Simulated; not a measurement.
# The substitutional impurity Br_C in SiC (P6_3mc) at charge +2

One charge state (+2) of a substitutional impurity in SiC (P6_3mc), run in a cell of 108 host atoms with 1 C taken out and 1 Br put in.

Program: an electronic-structure code. Level of theory: plane-wave PAW DFT, r2SCAN; relaxation and single points of a defect supercell at fixed charge in a uniform background. Results are calculated unless marked as measured.

### 1. Set-up

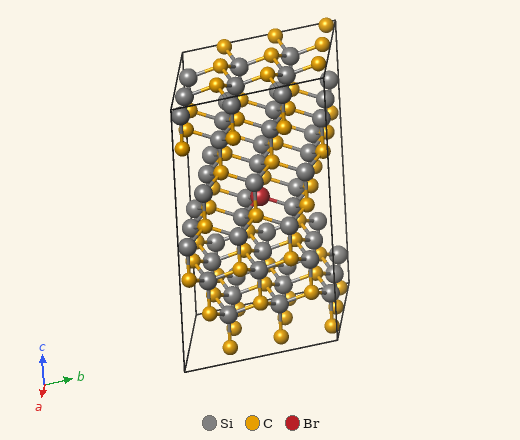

The cell as given, slightly off an axis (silicon grey, carbon orange, bromine red). Bonds to atoms that aren't drawn are left out. Some periodic images of atoms are drawn too.

The cell holds 108 atoms: 54 Si, 53 C and 1 Br. Its edges and angles: a = 9.236 Å, b = 9.236 Å, c = 15.108 Å, α = 90.0°, β = 90.0°, γ = 120.0°. It derives from SiC (space group P6_3mc). Nearest the centre at fractional (0.556, 0.444, 0.542): Br59 at 0.00 Å, Si89 at 1.89 Å, Si53 at 1.89 Å, Si101 at 1.89 Å, Si51 at 1.89 Å, C23 at 3.08 Å, C47 at 3.08 Å, C11 at 3.08 Å. The cell carries charge +2.

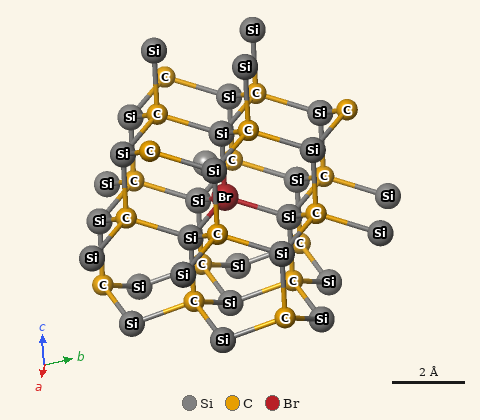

The atoms within 5 Å of the centre.

The host's dielectric constants go in as inputs: (7.09, 7.09, 7.35) for the electrons alone, (10.43, 10.43, 10.95) with the ions, computed on the host (DFPT, PBEsol, on the r2SCAN cell), and a cell off the functional's own equilibrium shifts the ionic part.

The cell's shortest repeat is 9.2 Å.

The run is spin-polarised, with the moment locked to 1 μB.

### 2. Relaxing the atoms, r2SCAN

Random displacements of about 0.05 Å break the site symmetry at the start, so that the relaxation can reach a distorted minimum if there is one. Forces are taken at one point at (¼, ¼, ¼). The cell holds 2 electrons fewer than the neutral one, with a uniform background that keeps it neutral on the whole. The electron count is odd, so at least one spin is unpaired; this run locks the moment at 1 μB.

Input file qp2_M1.relax/input.yaml:

```yaml
crystal:
  lattice:
    - [9.23599493, 0.0, 0.0]
    - [-4.61799746, 7.99860624, 0.0]
    - [0.0, 0.0, 15.1078644]
  atoms:
    - { symbol: Si, position: [0.11111111, 0.22222222, 0.8329854] }
    - { symbol: Si, position: [0.22222222, 0.11111111, 0.3329854] }
    - { symbol: Si, position: [0.22222222, 0.11111111, 0.66650102] }
[... 1 atom line left out ...]
    - { symbol: Si, position: [0.0, 0.0, 0.49972248] }
[... 3 atom lines left out ...]
    - { symbol: C, position: [0.11111111, 0.22222222, 0.70799668] }
[... 1 atom line left out ...]
    - { symbol: C, position: [0.22222222, 0.11111111, 0.54152848] }
[... 2 atom lines left out ...]
    - { symbol: Si, position: [0.22222222, 0.44444444, 0.3329854] }
    - { symbol: Si, position: [0.22222222, 0.44444444, 0.66650102] }
[... 1 atom line left out ...]
    - { symbol: Si, position: [0.0, 0.33333333, 0.49972248] }
[... 5 atom lines left out ...]
    - { symbol: C, position: [0.22222222, 0.44444444, 0.54152848] }
[... 5 atom lines left out ...]
    - { symbol: Si, position: [0.0, 0.66666667, 0.49972248] }
[... 2 atom lines left out ...]
    - { symbol: C, position: [0.0, 0.66666667, 0.37436694] }
[... 4 atom lines left out ...]
    - { symbol: Si, position: [0.44444444, 0.22222222, 0.8329854] }
    - { symbol: Si, position: [0.55555556, 0.11111111, 0.3329854] }
    - { symbol: Si, position: [0.55555556, 0.11111111, 0.66650102] }
[... 1 atom line left out ...]
    - { symbol: Si, position: [0.33333333, 0.0, 0.49972248] }
[... 2 atom lines left out ...]
    - { symbol: C, position: [0.33333333, 0.0, 0.37436694] }
    - { symbol: C, position: [0.44444444, 0.22222222, 0.70799668] }
[... 1 atom line left out ...]
    - { symbol: C, position: [0.55555556, 0.11111111, 0.54152848] }
[... 1 atom line left out ...]
    - { symbol: Si, position: [0.44444444, 0.55555556, 0.8329854] }
    - { symbol: Si, position: [0.55555556, 0.44444444, 0.3329854] }
    - { symbol: Si, position: [0.55555556, 0.44444444, 0.66650102] }
[... 1 atom line left out ...]
    - { symbol: Si, position: [0.33333333, 0.33333333, 0.49972248] }
[... 2 atom lines left out ...]
    - { symbol: C, position: [0.33333333, 0.33333333, 0.37436694] }
    - { symbol: C, position: [0.44444444, 0.55555556, 0.70799668] }
[... 1 atom line left out ...]
    - { symbol: Br, position: [0.55555556, 0.44444444, 0.54152848] }
[... 2 atom lines left out ...]
    - { symbol: Si, position: [0.55555556, 0.77777778, 0.3329854] }
    - { symbol: Si, position: [0.55555556, 0.77777778, 0.66650102] }
[... 1 atom line left out ...]
    - { symbol: Si, position: [0.33333333, 0.66666667, 0.49972248] }
[... 2 atom lines left out ...]
    - { symbol: C, position: [0.33333333, 0.66666667, 0.37436694] }
[... 2 atom lines left out ...]
    - { symbol: C, position: [0.55555556, 0.77777778, 0.54152848] }
[... 5 atom lines left out ...]
    - { symbol: Si, position: [0.66666667, 0.0, 0.49972248] }
[... 3 atom lines left out ...]
    - { symbol: C, position: [0.77777778, 0.22222222, 0.70799668] }
[... 3 atom lines left out ...]
    - { symbol: Si, position: [0.77777778, 0.55555556, 0.8329854] }
    - { symbol: Si, position: [0.88888889, 0.44444444, 0.3329854] }
    - { symbol: Si, position: [0.88888889, 0.44444444, 0.66650102] }
[... 1 atom line left out ...]
    - { symbol: Si, position: [0.66666667, 0.33333333, 0.49972248] }
[... 2 atom lines left out ...]
    - { symbol: C, position: [0.66666667, 0.33333333, 0.37436694] }
    - { symbol: C, position: [0.77777778, 0.55555556, 0.70799668] }
[... 1 atom line left out ...]
    - { symbol: C, position: [0.88888889, 0.44444444, 0.54152848] }
[... 2 atom lines left out ...]
    - { symbol: Si, position: [0.88888889, 0.77777778, 0.3329854] }
    - { symbol: Si, position: [0.88888889, 0.77777778, 0.66650102] }
[... 1 atom line left out ...]
    - { symbol: Si, position: [0.66666667, 0.66666667, 0.49972248] }
[... 2 atom lines left out ...]
    - { symbol: C, position: [0.66666667, 0.66666667, 0.37436694] }
    - { symbol: C, position: [0.77777778, 0.88888889, 0.70799668] }
[... 1 atom line left out ...]
    - { symbol: C, position: [0.88888889, 0.77777778, 0.54152848] }
    - { symbol: C, position: [0.77777778, 0.88888889, 0.04152848] }
  host:
    repeats: [3, 3, 1]
    atoms:
      - { symbol: Si, position: [0.33333333, 0.66666667, 0.8329854] }
      - { symbol: Si, position: [0.66666667, 0.33333333, 0.3329854] }
      # ... 10 more atoms of the perfect host
total_charge: 2
basis:
  ecutwfc: 500
  xc_grid: 2
hamiltonian:
  xc: r2scan
  pseudopotentials: { kind: paw, paw: { folder: soft_1 } }
kpoints:
  mp_grid: { grid: [1, 1, 1], shift: [0.25, 0.25, 0.25] }
magnetization:
  spin_polarized: true
  initial_magnetization: 1
  spin_locking: { lock_magnetization: hard }
scf:
  occupations: { method: fixed }
  max_iter: 60
output:
  forces: true
  charged_corrections:
    epsilon: [7.09, 7.09, 7.35]
    static_epsilon: [10.43, 10.43, 10.95]
    defect_position: [0.555556, 0.444444, 0.541528]
relax:
  f_tol: 0.02
  max_steps: 80
  random_displacement: { amplitude: 0.05, seed: 747 }
checkpoint:
  write: "../qp2_M1.relax.run"
  compress: false
  write_wavefunctions: true
  write_every: 100000
```

Launch:

```console
dft run input.yaml --threads 8 --pin off --max-ram 15073MiB --backend cpu --events-out ev --progress --plain --runs-dir out
```

Numbers of over 12 decimals in the logs are rounded to 6 here.

The program printed:

```text
[... repeated set-up lines and file paths are left out, and long positions are rounded to six places ...]
Warning: This run holds its total moment fixed (magnetization.spin_locking.lock_magnetization: hard) and mixes its density by anderson or broyden (scf.mixing.algorithm, typed or taken by auto). [...]
Engine: dft, aarch64-unknown-linux-gnu
Pseudopotentials: kind: paw
Pseudopotential: Si, paw, valence charge 4, recommended cutoff 500 eV (meta_gga), soft_1/Si.paw
Pseudopotential: C, paw, valence charge 4, recommended cutoff 500 eV (meta_gga), soft_1/C.paw
Pseudopotential: Br, paw, valence charge 7, recommended cutoff 500 eV (meta_gga), soft_1/Br.paw
Functional definition: r2SCAN
  parameter k0 = 0.174
  parameter k1 = 0.065
  parameter a1 = 4.9479
  exchange = r2scan_x(k0 = k0, k1 = k1, a1 = a1)
  correlation = r2scan_c
Crystal: 108 atoms, lattice volume = 1116.095 Å³
Basis set: ecut = 500 eV, 28399 PW (Γ), exchange–correlation on 144×144×240 points (8 copies of the dense FFT grid, shifted against one another)
Bands: 325, of which v1, the nominal top of the filled ones, is band 217 counted from 1 (216 counted from 0)
Symmetry: 1 space group operations
k-points: 1
Non-local potential: Si, projectors of the file, l = 0: 2, l = 1: 2, l = 2: 1
Non-local potential: C, projectors of the file, l = 0: 2, l = 1: 2, l = 2: 1
Non-local potential: Br, projectors of the file, l = 0: 2, l = 1: 2, l = 2: 2
PAW form: soft (Blöchl's): semilocal exchange-correlation on the pseudo side does not see the compensation charge
PAW frozen core: Si, regenerated for the run's functional (the file was generated under x = pbe(κ = 0.804, μ = 0.219515), c = pbe(β = 0.066725))
PAW frozen core: C, regenerated for the run's functional (the file was generated under x = pbe(κ = 0.804, μ = 0.219515), c = pbe(β = 0.066725))
PAW frozen core: Br, regenerated for the run's functional (the file was generated under x = pbe(κ = 0.804, μ = 0.219515), c = pbe(β = 0.066725))
PAW one-centre angular grid: Si, 302 points (default); XC on 160 Gauss nodes
PAW one-centre angular grid: C, 302 points (default); XC on 219 of its mesh's 2255 points in the sphere
PAW one-centre angular grid: Br, 302 points (default); XC on 160 Gauss nodes
Initial density: superposition of atomic densities (chi_scale 0.1, normalization cell, long waves kept (reshape's long-wave potential 0.42 eV rms))
Starting moments: Σ|m| = 1 μB on 108 of 108 sites
Initial wavefunctions: pseudopotential atomic-orbital guess
Functional: x = r2scan, c = r2scan; τ floored in thin density (d = 2e-4 eV/Å³)
SCF iter   1: F=—  HF=-50765.122611 eV  |F-HF|=—  |Δ(HF+E_count)|=         —  Δρ=7.42e-2 (↑7.37e-2 ↓7.42e-2)  dr2=3.54e2  dr2_τ=7.59e0  dr2_m=5.48e-3  M=1.000 μB ∫|m|=1.001 μB  β_m=1.20  ethr=3.10e-3  ⟨swp⟩=5.0  Hψ=2220  notcnv=0  defer=208
preconditioner: auto → Resta (q_TF=auto, 2.330 Å⁻¹)  ε∞=3.8  [insulator: Δε(μ)=0.045 eV  Ē_g=13.804 eV  n_scr=244 (ndim 8)  ℏωp=23.1 eV  f_vac=0.000  ε∞_Penn≈3.8]
spin=Collinear: Resta preconditioning applied to the charge; magnetization (m = ρ↑ − ρ↓) channel mixes plain (no charge-response kernel on spin).
SCF iter   2: F=—  HF=-50696.705057 eV  |F-HF|=—  |Δ(HF+E_count)|=    6.84e1  Δρ=4.29e-2 (↑4.28e-2 ↓4.29e-2)  dr2=1.13e2  dr2_τ=4.23e-1  dr2_m=1.82e-2  M=1.000 μB ∫|m|=1.147 μB  β_m=1.20  ethr=3.10e-3  ⟨swp⟩=4.0  Hψ=1124  notcnv=0  defer=211  κ⁻¹=1.0e0(r=1)
SCF iter   3: F=—  HF=-50675.282327 eV  |F-HF|=—  |Δ(HF+E_count)|=    2.14e1  Δρ=1.62e-2 (↑1.62e-2 ↓1.61e-2)  dr2=8.12e0  dr2_τ=4.16e-2  dr2_m=1.86e-2  M=1.000 μB ∫|m|=1.448 μB  β_m=1.20  ethr=3.10e-3  ⟨swp⟩=5.0  Hψ=1479  notcnv=0  defer=214  κ⁻¹=5.9e-2(r=2)
SCF iter   4: F=—  HF=-50676.199254 eV  |F-HF|=—  |Δ(HF+E_count)|=   9.17e-1  Δρ=1.11e-2 (↑1.11e-2 ↓1.11e-2)  dr2=3.48e0  dr2_τ=1.70e-2  dr2_m=1.95e-3  M=1.000 μB ∫|m|=1.202 μB  β_m=1.20  ethr=1.88e-3  ⟨swp⟩=3.5  Hψ=996  notcnv=0  defer=213  κ⁻¹=3.5e-3(r=3)
SCF iter   5: F=—  HF=-50676.700868 eV  |F-HF|=—  |Δ(HF+E_count)|=   5.02e-1  Δρ=1.99e-3 (↑1.99e-3 ↓1.99e-3)  dr2=2.83e-1  dr2_τ=2.10e-3  dr2_m=8.93e-3  M=1.000 μB ∫|m|=1.210 μB  β_m=1.20  ethr=8.05e-4  ⟨swp⟩=4.0  Hψ=905  notcnv=0  defer=213  κ⁻¹=5.4e-4(r=4)
SCF iter   6: F=—  HF=-50676.712135 eV  |F-HF|=—  |Δ(HF+E_count)|=   1.13e-2  Δρ=1.09e-3 (↑1.08e-3 ↓1.09e-3)  dr2=6.46e-2  dr2_τ=3.05e-4  dr2_m=1.41e-4  M=1.000 μB ∫|m|=1.170 μB  β_m=1.20  ethr=6.53e-5  ⟨swp⟩=4.0  Hψ=850  notcnv=0  defer=213  κ⁻¹=1.5e-4(r=5)
SCF iter   7: F=—  HF=-50676.716055 eV  |F-HF|=—  |Δ(HF+E_count)|=   3.92e-3  Δρ=4.93e-4 (↑4.93e-4 ↓4.82e-4)  dr2=7.31e-3  dr2_τ=7.48e-5  dr2_m=1.25e-4  M=1.000 μB ∫|m|=1.176 μB  β_m=1.20  ethr=1.49e-5  ⟨swp⟩=4.0  Hψ=888  notcnv=0  defer=213  κ⁻¹=3.5e-5(r=6)
SCF iter   8: F=—  HF=-50676.717236 eV  |F-HF|=—  |Δ(HF+E_count)|=   1.18e-3  Δρ=3.29e-4 (↑3.29e-4 ↓3.26e-4)  dr2=2.65e-3  dr2_τ=2.14e-5  dr2_m=1.37e-5  M=1.000 μB ∫|m|=1.167 μB  β_m=1.20  ethr=1.69e-6  ⟨swp⟩=2.5  Hψ=1096  notcnv=0  defer=213  κ⁻¹=3.6e-6(r=7)
SCF iter   9: F=—  HF=-50676.718290 eV  |F-HF|=—  |Δ(HF+E_count)|=   1.05e-3  Δρ=9.08e-5 (↑8.99e-5 ↓9.08e-5)  dr2=3.50e-4  dr2_τ=1.92e-6  dr2_m=5.09e-6  M=1.000 μB ∫|m|=1.166 μB  β_m=1.20  ethr=6.12e-7  ⟨swp⟩=2.5  Hψ=881  notcnv=0  defer=213  κ⁻¹=6.0e-7(r=8)
[...]
relax step   9: F+E_penalty+E_count = -50692.71149983 eV  Δ(F+E_penalty+E_count) = -9.700e-5 eV  max|allowed force component| = 1.806e-2 eV/Å  Δτ_max = 0.0029 Å  (8 SCF iters, accepted)
NSCF: frozen V_eff on 1 k-points
the band table was solved once a step of the walk had ended and its energy, with any forces and stress, was formed, with the checks that follow a solve (3509 applications of the Hamiltonian). They found nothing against the state; [...]
iter 1 solved again at ethr=1.88e-12 eV; its pass at ethr=3.10e-3 eV (dr2=8.14e-9 eV) is discarded
SCF iter   1: F=—  HF=-50692.711500 eV  |F-HF|=—  |Δ(HF+E_count)|=         —  Δρ=4.11e-7 (↑4.11e-7 ↓3.55e-7)  dr2=8.17e-9  dr2_τ=1.99e-11  dr2_m=1.47e-10  M=1.000 μB ∫|m|=1.213 μB  β_m=1.20  ethr=1.88e-12  ⟨swp⟩=2.0  Hψ=2238  notcnv=0
SCF iter   2: F=-50692.711500 eV  HF=-50692.711500 eV  |F-HF|=1.46e-11  |Δ(HF+E_count)|=   1.60e-9  Δρ=3.12e-7 (↑3.12e-7 ↓2.76e-7)  dr2=5.40e-9  dr2_τ=7.62e-12  dr2_m=1.77e-11  M=1.000 μB ∫|m|=1.213 μB  ethr=1.88e-12  ⟨swp⟩=2.5  Hψ=1027  notcnv=0
SCF 10 converged in 2 iterations: F = -50692.711500 eV  dr2 = 5.40e-9
NSCF: frozen V_eff on 1 k-points
the band table was solved once a step of the walk had ended and its energy, with any forces and stress, was formed, with the checks that follow a solve (2107 applications of the Hamiltonian). They found nothing against the state; [...]
SCF converged after 2 iterations
Stability not checked: this state was not tested for a lower state beside it, because the mixer in use, unlike msr1, does not test its closes by its own steps (another_mixer; see scf.mixing.algorithm and scf.lower_state_search)
Magnetization: 1.0000 μB (217.0000 up, 216.0000 down)
Absolute magnetization: 1.2178 μB (∫|ρ↑−ρ↓|, with the PAW one-centre terms)
Spin contamination: 0.0061 ħ² per cell (⟨S²⟩ above its minimum at these occupations)
Per-site moments (μB) at R_I (Å): [(0.000721179, 0.773796), (0.00269279, 0.766089), (0.00351435, 0.771454), [... 105 left out ...]
Free energy (F): -50692.711500 eV
Harris-Foulkes:  -50692.711500 eV  (|F-HF|=1.46e-11)
Internal energy: -50692.711500 eV  (E = F + TS)
E sigma→0 (E₀):  -50692.711500 eV
Fermi energy:    11.314435 (↑ 11.314435, ↓ 9.303870) eV
--- Per-component energies (eV) ---
  E_band       = 1400.574204
  E_kinetic    = 7246.864544
  E_local      = -5121.993475  (includes V_loc(G=0)·N_el)
  E_nonlocal   = 2407.490922
  E_hartree    = 1736.530250
  E_xc         = -5603.359104
  E_vxc        = -6401.244221  (∫ρ·V_xc dr)
  E_paw        = -35708.985003  (= ΣΔE_a)
  E_vpaw       = -501.077270  (= ΣTr[D̂ρ^β])
  E_aug_tail   = 0.000796  (compensation charges beyond the density's cutoff)
  E_vtau       = 297.472417  (kinetic-family band-sum trace: ∫τ·v_τ [+ j·A + Jᵃ·Aᵃ] dr)
  E_ewald      = -15643.661833
  E_core_change = -5.598597  (= ΣΔE_core)
  E_smearing   = -0.000000  (= −TS)
  E_closure    = 0.000000  (closes the sum)
  E_deformation_potential = 36.438926  (in the stress; not in F)
  Σ components = -50692.711500   (vs F -50692.711500, Δ=0.00e0)
--- Forces (eV/Å), atoms counted from 1 ---
  atom   1  Si    -0.00026245    -0.00003709    -0.00026681
  atom   2  Si    -0.00018960    -0.00034875    -0.00060463
  [... 8 atoms left out ...]
  atom  11  C      0.00266742    -0.00335905     0.00239272
  [... 11 atoms left out ...]
  atom  23  C      0.00035846     0.00276334     0.00317742
  [... 23 atoms left out ...]
  atom  47  C     -0.00239846     0.00043154    -0.00020337
  [... 3 atoms left out ...]
  atom  51  Si     0.00152508     0.00116359    -0.01837563
  [... 1 atom left out ...]
  atom  53  Si    -0.00673350    -0.00216204    -0.00304286
  [... 5 atoms left out ...]
  atom  59  Br    -0.00616861     0.00435043     0.01136967
  [... 11 atoms left out ...]
  atom  71  C     -0.00011237    -0.00081034     0.00023473
  [... 17 atoms left out ...]
  atom  89  Si     0.01195508    -0.00570104    -0.00313642
  [... 11 atoms left out ...]
  atom 101  Si     0.00012912     0.00015390     0.00093476
  [... 5 atoms left out ...]
  atom 107  C      0.00072956    -0.00145270     0.00034341
  [... 1 atom left out ...]
  max |Σ_I F_I| component: 3.16e-2 eV/Å
--- Charged-cell corrections in eV (Makov–Payne, q = +2.000 e, ε = [10.430, 10.430, 10.950]) ---
  F (periodic)     = -50692.711500  (uncorrected; the corrections below are reported, never added to it)
  E_corr1          = +0.666091  (monopole, q²α_M/2ε̄L, of the cell on which ε is isotropic)
  F Makov-Payne    = -50692.045409  (F + E_corr1; no measured alignment; for a localised charge, not one spread in a band: unchecked)
  no potential alignment in this run, which stands beside a crystal: run the host's input off dft write-host-input, and read the two finished runs by dft place-levels (neither reads a slab, a wire or a sheet, whose cell leaves a vacuum)
--- Band table (eV) ---
  k-point 0 ↑: bands = ["-9.6067", "-6.3823", "-6.0426", "-5.9582", [... 317 left out ...] "18.2399", "18.2691", "18.3189", "18.3383"]
  k-point 0 ↓: bands = ["-9.5837", "-6.3449", "-6.0224", "-5.9355", [... 317 left out ...] "18.2576", "18.2846", "18.3363", "18.3547"]
--- Relaxed structure (9 steps of the walk, 9 accepted, 0 SCFs on fresh bases) ---
  F+E_penalty+E_count = -50692.71149983 eV   max|allowed force component| = 1.806e-2 eV/Å
  atoms:
    - { symbol: Si, position: [0.111252, 0.221257, 0.834133] }
    - { symbol: Si, position: [0.220045, 0.108733, 0.329389] }
    [... 8 atoms left out ...]
    - { symbol: C, position: [0.220038, 0.106366, 0.543028] }
    [... 11 atoms left out ...]
    - { symbol: C, position: [0.220183, 0.446130, 0.542548] }
    [... 23 atoms left out ...]
    - { symbol: C, position: [0.553713, 0.108647, 0.542004] }
    [... 3 atoms left out ...]
    - { symbol: Si, position: [0.556122, 0.443960, 0.700086] }
    [... 1 atom left out ...]
    - { symbol: Si, position: [0.277011, 0.304813, 0.488780] }
    [... 5 atoms left out ...]
    - { symbol: Br, position: [0.552974, 0.446424, 0.543262] }
    [... 11 atoms left out ...]
    - { symbol: C, position: [0.554005, 0.779820, 0.542473] }
    [... 17 atoms left out ...]
    - { symbol: Si, position: [0.689136, 0.310749, 0.490179] }
    [... 11 atoms left out ...]
    - { symbol: Si, position: [0.694763, 0.722009, 0.488977] }
    [... 5 atoms left out ...]
    - { symbol: C, position: [0.893593, 0.779980, 0.543028] }
    [... 1 atom left out ...]
```

Wall time 7.2 min (8 threads of Arm Neoverse V1, shared host); peak memory 5.4 GiB; 55 min of CPU time.

[end of part 1 of 2]

[Logs are printed without paths, hosts, clocks, repeated set-up lines and the standing remarks that a program may print on its own settings, such as how far it seeks lower states.]

[Hosts, paths, dates, database ids (printed as entryN), source tags and the programs' standing remarks are cut or masked in the printed files.]

[A defect's name tells the site on which it was built; relaxed atoms can leave that site.]

[For some hosts the program warned that the k-mesh of the response run may be too coarse for force constants and the static dielectric constant; such warnings are not shown here.]
